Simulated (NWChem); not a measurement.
**Run report: ZnH2, property calculation**

ZnH2, computed with CAM-B3LYP/6-31G*/SBKJC-VDZ, RKS, core potentials sbkjc ecp, SMD solvent water (NWChem 7.3.0).

The geometry comes from this level: PBE0-D4/def2-TZVP.

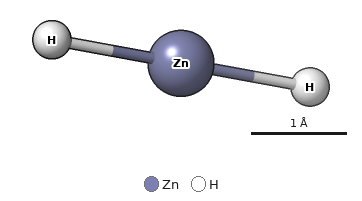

Fig. 1: The structure as given in the input (ball-and-stick view, seen at a tilt). Sticks mark near contacts. Bond lengths as drawn: H–Zn 1.54 Å.

Input
```
start struct
title "H2Zn CAM-B3LYP"
memory total 2200 mb
charge 0
geometry units angstrom noautoz
Zn    -0.003700    -0.021600    -0.004400
H      0.590600     1.324200     0.465500
H     -0.597900    -1.367400    -0.474400
end
basis
* library 6-31G* except Zn
Zn library "sbkjc vdz ecp"
end
ecp
Zn library "sbkjc ecp"
end
basis "cd basis" spherical
* library "ahlrichs coulomb fitting"
end
cosmo
do_cosmo_smd true
solvent water
end
dft
xc xcamb88 1.00 lyp 0.81 vwn_5 0.19 hfexch 1.00
cam 0.33 cam_alpha 0.19 cam_beta 0.46
grid coarse
convergence energy 1e-05
direct
iterations 100
mulliken
print low
end
property
efield
electrondensity
dipole
octupole
end
task dft property
```

Hardware: 1 thread of Intel Xeon @ 2.90GHz (Ice Lake), 192 GiB of memory available, shared host.

Launched with:
```bash
nwchem struct.nw > struct.out
```

What the program printed
```
Northwest Computational Chemistry Package (NWChem) 7.3.0
             --------------------------------------------------------

           Job information
           ---------------

    nwchem branch   = 7.3.0
    use scalapack   = T
    input           = struct.nw
    prefix          = struct.
    data base       = ./struct.db
    status          = startup
    nproc           =        1

           Memory information
           ------------------

    heap     =     72089600 doubles =      550.0 Mbytes
    stack    =     72089597 doubles =      550.0 Mbytes
    global   =    144179200 doubles =     1100.0 Mbytes (distinct from heap & stack)
    total    =    288358397 doubles =     2200.0 Mbytes
    verify   = yes
    hardfail = no

           Directory information
           ---------------------

  0 permanent = .
  0 scratch   = .

                                NWChem Input Module
                                -------------------

                                  H2Zn CAM-B3LYP
                                  --------------

 Scaling coordinates for geometry "geometry" by  1.889725989
 (inverse scale =  0.529177249)

 ORDER OF PRIMARY AXIS IS BEING SET TO 4
 D4H symmetry detected

                             Geometry "geometry" -> ""
                             -------------------------

 Output coordinates in angstroms (scale by  1.889725989 to convert to a.u.)

  No.       Tag          Charge          X              Y              Z
 ---- ---------------- ---------- -------------- -------------- --------------
    1 Zn                  30.0000     0.00000000     0.00000000     0.00000000
    2 H                    1.0000     0.00000000     0.00000000     1.54439752
    3 H                    1.0000     0.00000000     0.00000000    -1.54439752

      Atomic Mass
      -----------

      Zn                63.929100
      H                  1.007825

 Effective nuclear repulsion energy (a.u.)      20.7299112533

            Nuclear Dipole moment (a.u.)
            ----------------------------
        X                 Y               Z
 ---------------- ---------------- ----------------
     0.0000000000     0.0000000000    -0.0000000000

      Symmetry information
      --------------------

 Group name             D4h
 Group number             28
 Group order              16
 No. of unique centers     2

      Symmetry unique atoms

     1    2

            XYZ format geometry
            -------------------
     3
 geometry
 Zn                    0.00000000     0.00000000     0.00000000
 H                     0.00000000     0.00000000     1.54439752
 H                     0.00000000     0.00000000    -1.54439752

 ==============================================================================
                                internuclear distances
 ------------------------------------------------------------------------------
       center one      |      center two      | atomic units |  angstroms
 ------------------------------------------------------------------------------
    2 H                |   1 Zn               |     2.91849  |     1.54440
    3 H                |   1 Zn               |     2.91849  |     1.54440
 ------------------------------------------------------------------------------
                         number of included internuclear distances:          2
 ==============================================================================

 ==============================================================================
                                 internuclear angles
 ------------------------------------------------------------------------------
        center 1       |       center 2       |       center 3       |  degrees
 ------------------------------------------------------------------------------
    2 H                |   1 Zn               |   3 H                |   180.00
 ------------------------------------------------------------------------------
                            number of included internuclear angles:          1
 ==============================================================================

 Summary of "ao basis" -> "" (cartesian)
 ------------------------------------------------------------------------------
       Tag                 Description            Shells   Functions and Types
 ---------------- ------------------------------  ------  ---------------------
 Zn                      sbkjc vdz ecp              11       34   4s4p3d
 *                           6-31G*                all atoms except Zn

                 ECP       "ecp basis" -> "" (cartesian)
                -----
  [basis functions not shown]

 Summary of "cd basis" -> "" (spherical)
 ------------------------------------------------------------------------------
       Tag                 Description            Shells   Functions and Types
 ---------------- ------------------------------  ------  ---------------------
 *                  ahlrichs coulomb fitting          on all atoms

                              NWChem Property Module
                              ----------------------

                                  H2Zn CAM-B3LYP

  itol2e modified to match energy
  convergence criterion.

                                 NWChem DFT Module
                                 -----------------

                                  H2Zn CAM-B3LYP

                      Basis "ao basis" -> "ao basis" (cartesian)
                      -----
  [basis functions not shown]

 Summary of "ao basis" -> "ao basis" (cartesian)
 ------------------------------------------------------------------------------
       Tag                 Description            Shells   Functions and Types
 ---------------- ------------------------------  ------  ---------------------
 Zn                      sbkjc vdz ecp              11       34   4s4p3d
 H                           6-31G*                  2        2   2s

                      Basis "cd basis" -> "cd basis" (spherical)
                      -----
  [basis functions not shown]

 Summary of "cd basis" -> "cd basis" (spherical)
 ------------------------------------------------------------------------------
       Tag                 Description            Shells   Functions and Types
 ---------------- ------------------------------  ------  ---------------------
 Zn                 ahlrichs coulomb fitting        18       68   7s4p2d3f2g
 H                  ahlrichs coulomb fitting         6       14   3s2p1d

 in cosmo_initialize ...
 calling solv_data for solv:h2o

 solvent parameters
 solvname_short: h2o
 solvname_long:  water
 dielec:       78.4000
 dielecinf:     1.7769
 aqueous SMD model solvent descriptors
 dielec:       78.4000
 sola:          0.8200

          ---------------
          -cosmo- solvent
          ---------------
 Cosmo: York-Karplus, doi: 10.1021/jp992097l
 dielectric constant -eps-     =  78.40
 screen = (eps-1)/(eps    )    =   0.98724
 surface charge correction     = lagrangian

   van der Waals surface
 --------------------------

 ---------- ATOMIC COORDINATES (A.U.) ------------ VDWR(ANG.) --
     1    0.00000000    0.00000000    0.00000000     2.100
     2    0.00000000    0.00000000    2.91848813     1.200
     3    0.00000000    0.00000000   -2.91848813     1.200
 number of segments per atom =        128
 number of   points per atom =        128
 atom (   nspa,  nppa )
 ----------------------
    1 (    112,     0 )       0
    2 (     64,     0 )       0
    3 (     64,     0 )       0
 number of -cosmo- surface points =      240
 molecular surface =     56.954 angstrom**2
 molecular volume  =     44.263 angstrom**3
 -lineq- algorithm             =   0
 -bem- low  level              =   3
 -bem- from -octahedral-
 gaussian surface charge width =   4.50000
 degree of switching           =   1.00000
 switching function tolerance  =   0.00010
 atomic radii =
 --------------
    1 20.000  2.100
    2  1.000  1.200
    3  1.000  1.200
 ...... end of -cosmo- initialization ......

 nat:                     3
 ixmem:                   608
 calling mnsol_interface()
 G(SMD-CDS) energy (kcal/mol)  =     1.153
 SMD-CDS SASA (angstrom**2)    =    85.466

  int_init: cando_txs set to always be  F
  Caching 1-el integrals

 !! scf_movecs_sym_adapt:    4 vectors were symmetry contaminated

  Symmetry fudging

 !! scf_movecs_sym_adapt:    4 vectors were symmetry contaminated

   Time after variat. SCF:      0.2

     ---------------------------------------------
      Total Density - Mulliken Population Analysis
     ---------------------------------------------

    Atom       Charge   Shell Charges
 -----------   ------   -------------------------------------------------------
    1 Zn  20    19.68   1.48  4.88  0.64  0.34  0.50  0.16  0.52  1.12  6.52  2.68  0.84
    2 H    1     1.16   0.46  0.70
    3 H    1     1.16   0.46  0.70
   Time prior to 1st pass:      0.2

           Memory utilization after 1st SCF pass:
           Heap Space remaining (MW):       37.66            37655552
          Stack Space remaining (MW):       72.09            72089196

   convergence    iter        energy       DeltaE   RMS-Dens  Diis-err    time
 ---------------- ----- ----------------- --------- --------- ---------  ------
     COSMO gas phase
 d= 0,ls=0.0,diis     1   -227.3533622695 -2.41D+02  1.51D-02  2.21D-01     0.4
 d= 0,ls=0.0,diis     2   -227.3760971467 -2.27D-02  3.79D-03  1.99D-02     0.5
 d= 0,ls=0.0,diis     3   -227.3758805527  2.17D-04  1.92D-03  4.43D-02     0.7
 d= 0,ls=0.0,diis     4   -227.3773982093 -1.52D-03  2.53D-04  1.98D-05     0.8
 d= 0,ls=0.0,diis     5   -227.3774059822 -7.77D-06  6.00D-05  5.13D-06     1.0
 d= 0,ls=0.0,diis     6   -227.3774063762 -3.94D-07  6.17D-06  9.07D-08     1.1
 d= 0,ls=0.0,diis     7   -227.3774063828 -6.53D-09  7.62D-07  3.56D-10     1.3

           Memory utilization after 1st SCF pass:
           Heap Space remaining (MW):       37.65            37654816
          Stack Space remaining (MW):       72.09            72089196

   convergence    iter        energy       DeltaE   RMS-Dens  Diis-err    time
 ---------------- ----- ----------------- --------- --------- ---------  ------
     COSMO solvation phase
 d= 0,ls=0.0,diis     1   -227.3794228273 -2.02D-03  2.62D-03  1.31D-03     1.5
 d= 0,ls=0.0,diis     2   -227.3800460690 -6.23D-04  8.69D-04  1.47D-04     1.7
 d= 0,ls=0.0,diis     3   -227.3800770272 -3.10D-05  1.87D-04  2.79D-04     1.8
 d= 0,ls=0.0,diis     4   -227.3800881900 -1.12D-05  1.28D-04  1.79D-06     2.0
 d= 0,ls=0.0,diis     5   -227.3800891231 -9.33D-07  1.34D-05  3.69D-08     2.2
 d= 0,ls=0.0,diis     6   -227.3800891374 -1.42D-08  2.12D-06  5.42D-09     2.4

         Total DFT energy =     -227.380089137379
      One electron energy =     -434.540284595759
           Coulomb energy =      214.851036567335
    Exchange-Corr. energy =      -21.512015173659
 Nuclear repulsion energy =       13.877048029089

             COSMO energy =       -0.055873964386

 Numeric. integr. density =       21.999998950870

     Total iterative time =      2.2s

                                COSMO-SMD solvation results
                                ---------------------------

             internal energy in gas <Psi(g)|H|Psi(g)> =      -227.377406382759
         internal energy in solvent <Psi(s)|H|Psi(s)> =      -227.376591702064
                               delta internal energy  =         0.000814680695 (    0.51 kcal/mol)
   total free energy in solvent <Psi(s)|H+V/2|Psi(s)> =      -227.381926233187
 polarization energy contribution <Psi(s)|V/2|Psi(s)> =        -0.005334531124 (   -3.35 kcal/mol)
    total free energy in solvent including G(SMD-CDS) =      -227.380089137379
                       G(SMD-CDS) energy contribution =         0.001837095808 (    1.15 kcal/mol)
     1 M fixed-concentration free energy of solvation =        -0.002682754621 (   -1.68 kcal/mol)

                  Occupations of the irreducible representations
                  ----------------------------------------------

                     irrep           alpha         beta
                     --------     --------     --------
                     a1g               3.0          3.0
                     a1u               0.0          0.0
                     a2g               0.0          0.0
                     a2u               2.0          2.0
                     b1g               1.0          1.0
                     b1u               0.0          0.0
                     b2g               1.0          1.0
                     b2u               0.0          0.0
                     eg                2.0          2.0
                     eu                2.0          2.0

     ---------------------------------------------
      Total Density - Mulliken Population Analysis
     ---------------------------------------------

    Atom       Charge   Shell Charges
 -----------   ------   -------------------------------------------------------
    1 Zn  20    19.77   1.50  4.91  0.57  0.52  0.35  0.17  0.53  1.10  6.52  2.53  1.07
    2 H    1     1.11   0.47  0.64
    3 H    1     1.11   0.47  0.64

     -------------------------------------------
      Total Density - Lowdin Population Analysis
     -------------------------------------------

    Atom       Charge   Shell Charges
 -----------   ------   -------------------------------------------------------
    1 Zn  20    20.01   0.73  4.41  0.29  0.55  0.36  0.31  0.37  1.58  6.97  3.01  1.43
    2 H    1     1.00   0.44  0.55
    3 H    1     1.00   0.44  0.55

          -------------
          Dipole Moment
          -------------
  int_init: cando_txs set to always be  F

 Center of charge (in au) is the expansion point
         X =       0.0000000 Y =       0.0000000 Z =      -0.0000000

   Dipole moment        0.0000000000 A.U.
             DMX       -0.0000000000 DMXEFC       -0.0000000000
             DMY        0.0000000000 DMYEFC       -0.0000000000
             DMZ        0.0000000000 DMZEFC        0.0000000000
   -EFC- dipole         0.0000000000 A.U.
   Total dipole         0.0000000000 A.U.

   Dipole moment        0.0000000000 Debye(s)
             DMX       -0.0000000000 DMXEFC       -0.0000000000
             DMY        0.0000000000 DMYEFC       -0.0000000000
             DMZ        0.0000000000 DMZEFC        0.0000000000
   -EFC- dipole         0.0000000000 DEBYE(S)
   Total dipole         0.0000000000 DEBYE(S)

 1 a.u. = 2.541766 Debyes

          ---------------
          Octupole Moment
          ---------------
  int_init: cando_txs set to always be  F

 Center of charge (in au) is the expansion point
         X =       0.0000000 Y =       0.0000000 Z =      -0.0000000

   Third moments in atomic units

   Component  Electronic+nuclear     Point charges             Total
  --------------------------------------------------------------------------
      XXX          -0.0000000000         -0.0000000000         -0.0000000000
      YYY           0.0000000000         -0.0000000000          0.0000000000
      ZZZ           0.0000000000         -0.0000000000          0.0000000000
      XXY           0.0000000000         -0.0000000000          0.0000000000
      XXZ           0.0000000000          0.0000000000          0.0000000000
      YYX          -0.0000000000         -0.0000000000         -0.0000000000
      YYZ           0.0000000000          0.0000000000          0.0000000000
      ZZX          -0.0000000000         -0.0000000000         -0.0000000000
      ZZY           0.0000000000         -0.0000000000          0.0000000000
      XYZ          -0.0000000000         -0.0000000000         -0.0000000000

   Third moments in 10**(-34) esu*cm**3

   Component  Electronic+nuclear     Point charges             Total
  --------------------------------------------------------------------------
      XXX          -0.0000000000         -0.0000000000         -0.0000000000
      YYY           0.0000000000         -0.0000000000          0.0000000000
      ZZZ           0.0000000000         -0.0000000000          0.0000000000
      XXY           0.0000000000         -0.0000000000          0.0000000000
      XXZ           0.0000000000          0.0000000000          0.0000000000
      YYX          -0.0000000000         -0.0000000000         -0.0000000000
      YYZ           0.0000000000          0.0000000000          0.0000000000
      ZZX          -0.0000000000         -0.0000000000         -0.0000000000
      ZZY           0.0000000000         -0.0000000000          0.0000000000
      XYZ          -0.0000000000         -0.0000000000         -0.0000000000

   Octupole moments in atomic units

   Component  Electronic+nuclear     Point charges             Total
  --------------------------------------------------------------------------
      XXX           0.0000000000         -0.0000000000          0.0000000000
      YYY          -0.0000000000          0.0000000000         -0.0000000000
      ZZZ           0.0000000000         -0.0000000000          0.0000000000
      XXY          -0.0000000000         -0.0000000000         -0.0000000000
      XXZ          -0.0000000000          0.0000000000         -0.0000000000
      YYX           0.0000000000          0.0000000000          0.0000000000
      YYZ          -0.0000000000          0.0000000000         -0.0000000000
      ZZX          -0.0000000000         -0.0000000000         -0.0000000000
      ZZY           0.0000000000          0.0000000000          0.0000000000
      XYZ          -0.0000000000         -0.0000000000         -0.0000000000

   Octupole moments in 10**(-34) esu*cm**3

   Component  Electronic+nuclear     Point charges             Total
  --------------------------------------------------------------------------
      XXX           0.0000000000         -0.0000000000          0.0000000000
      YYY          -0.0000000000          0.0000000000         -0.0000000000
      ZZZ           0.0000000000         -0.0000000000          0.0000000000
      XXY          -0.0000000000         -0.0000000000         -0.0000000000
      XXZ          -0.0000000000          0.0000000000         -0.0000000000
      YYX           0.0000000000          0.0000000000          0.0000000000
      YYZ          -0.0000000000          0.0000000000         -0.0000000000
      ZZX          -0.0000000000         -0.0000000000         -0.0000000000
      ZZY           0.0000000000          0.0000000000          0.0000000000
      XYZ          -0.0000000000         -0.0000000000         -0.0000000000

 1 a.u. = 0.711688 10**(-34) esu*cm**3
  int_init: cando_txs set to always be  F
 scftyp:RHF
 theory:dft

          --------------
          Electric field
          --------------

 1 a.u. = 0.171524 10**(-8) dyn/esu

   Atom       X         Y         Z                        Electric field (a.u.)
                                              X              Y              Z           Field
  ------------------------------------------------------------------------------------------------
    1 Zn   0.00000   0.00000   0.00000       0.000000      -0.000000       0.000000       0.000000
    2 H    0.00000   0.00000   2.91849      -0.000000      -0.000000       0.028175       0.028175
    3 H    0.00000   0.00000  -2.91849       0.000000      -0.000000      -0.028175       0.028175
  int_init: cando_txs set to always be  F

          ---------------------
          Electron/spin density
          ---------------------

 1 a.u. = 4.80286 10**(-10) esu

 Total electron density
 ----------------------
   Point      X         Y         Z      Density (a.u.)
    1 Zn   0.00000   0.00000   0.00000       0.000029
    2 H    0.00000   0.00000   2.91849       0.363506
    3 H    0.00000   0.00000  -2.91849       0.363506
  int_init: cando_txs set to always be  F

 Task  times  cpu:        2.4s     wall:        2.4s
 Total times  cpu:        2.4s     wall:        2.4s
```

Key numbers

```tsv
quantity	value
outcome	converged
total energy	−227.380089 hartree
solvation energy	−0.002683 hartree
dipole moment	0.00 D
wall time	3 s
peak memory	0.11 GiB
```
